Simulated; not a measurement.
# S vacancy in Li₉S₃N: how the atoms around it move

An S vacancy in Li₉S₃N, a crystal with space group Pm3̄m: charge state +1, in a supercell of 155 atoms whose total spin moment was set to 1 μB. The atoms were relaxed with PBEsol.

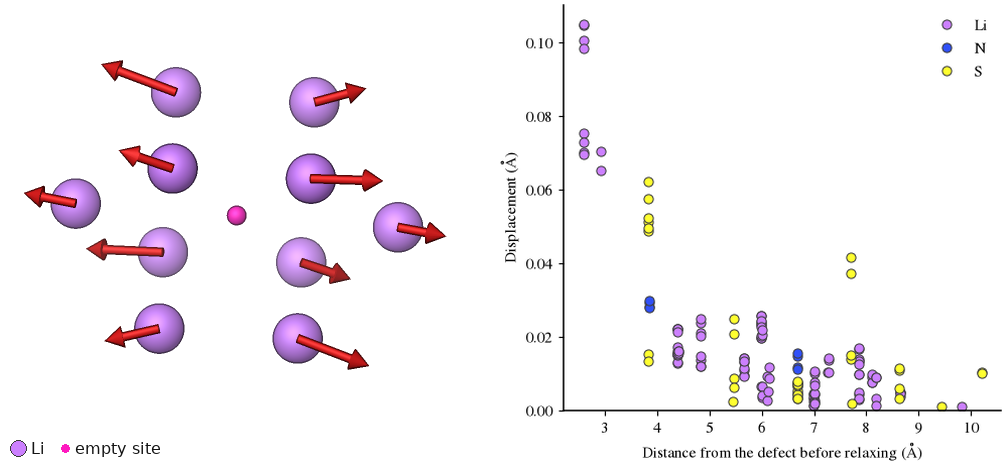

Left: the surroundings of the defect before relaxing, with arrows 14 times as long as the displacements. Right: how far each atom moves.

The nearest neighbours of the empty site are eight Li. Their distance from it grows from 2.59 to 2.66 Å on average. The largest displacement is 0.11 Å; beyond 5.5 Å, half the shortest distance between a defect and its periodic image, no atom moves by more than 0.05 Å.

The run (relaxation of atoms, from a saved state, PBEsol, spin-polarised, Li108S35N12, 155 atoms, charge +1, k-mesh 1×1×1, cutoff 420 eV) took 2 min on 4 threads of Intel Xeon Platinum 8488C (Sapphire Rapids), shared host. The earlier runs whose files it reads are not counted.
